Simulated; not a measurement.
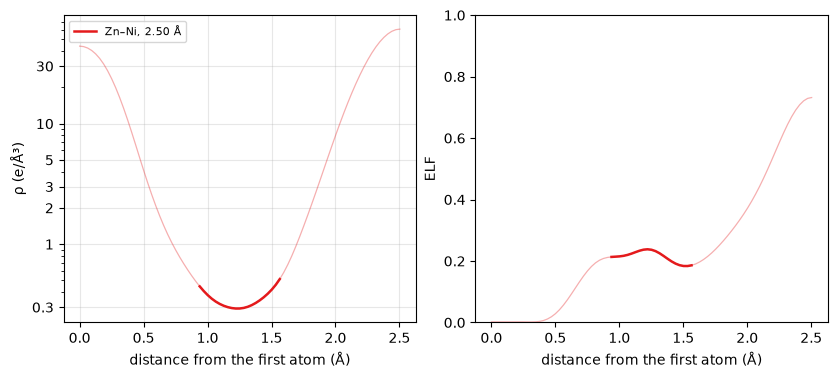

Figure 1: ZnNi. Valence charge density (pseudo) and electron localisation function along straight lines between neighbouring atoms. Thin, pale parts lie inside the atomic spheres.

Space group Pm-3m; the program warned that a starting moment wasn't kept; spin-polarised, but the moments vanished.

Level of theory: DFT PBE, scalar-relativistic, plane waves, PAW.

In a PAW calculation such maps are meaningful between the atoms, not at the nuclei.

Q: What can be read from the curves?

A: Zn–Ni (2.50 Å): ρ is about 0.29 e/Å³ halfway; the ELF is about 0.25 at the midpoint; no localised pair shows between them.

Time and hardware: the PBE cell relaxation behind this (2 atoms in its input) took 90 s of wall time on one thread of Arm Neoverse V1, with a peak memory of 0.44 GiB. The host was shared with other jobs. The program was a development build.
